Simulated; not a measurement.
# The band structure of MgH₂

MgH₂, tetragonal, space group P4₂/mnm (No. 136), a = 4.518 Å and c = 3.012 Å. The plot shows bands calculated with the PBE functional (a plane-wave cutoff of 420 eV and 6 × 6 × 8 k-points). Dots are the computed points. Zero is the top of the valence band.

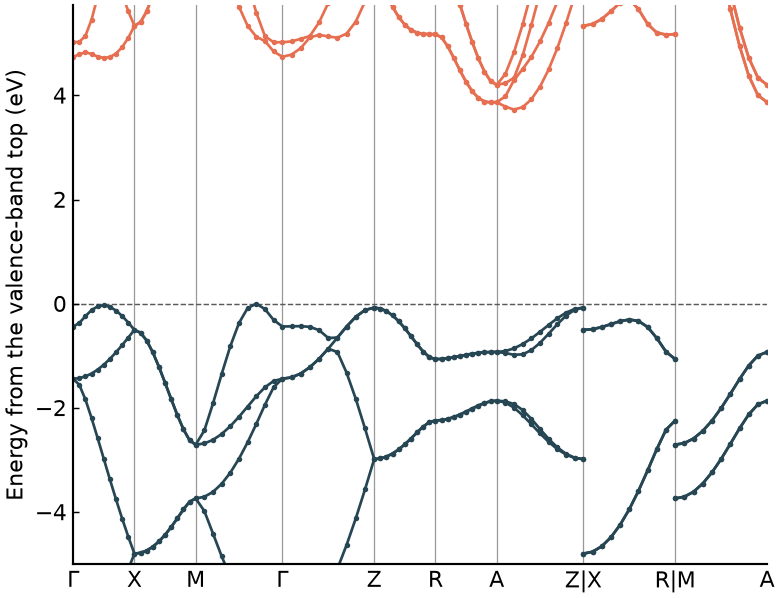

On the lines shown, the highest filled state is between Γ and M (about 30 % of the way from Γ), the lowest empty one between A and Z (about 20 % of the way from A). That makes an indirect gap of 3.73 eV. Vertical transitions start at 4.55 eV, between A and Z (about 30 % of the way from A). PBE as a rule gives too small a gap, so the measured one is probably larger.

```
point  highest filled (eV)  lowest empty (eV)  difference (eV)
    Γ                −0.44               4.74             5.18
    X                −0.50               5.33             5.84
    M                −2.71               9.03            11.74
    Z                −0.08               6.31             6.39
    R                −1.07               5.18             6.24
    A                −0.93               3.87             4.80
```

Some of these levels lie outside the frame of the plot.

Cost of the run (SCF and bands, PBE, MgH2, 6 atoms, k-mesh 6×6×8, cutoff 420 eV): 4.9 s of wall time on 1 × NVIDIA H100 80GB HBM3 (shared by up to 6 runs) with 3 threads of AMD EPYC 7R13 (Zen 3), shared host.
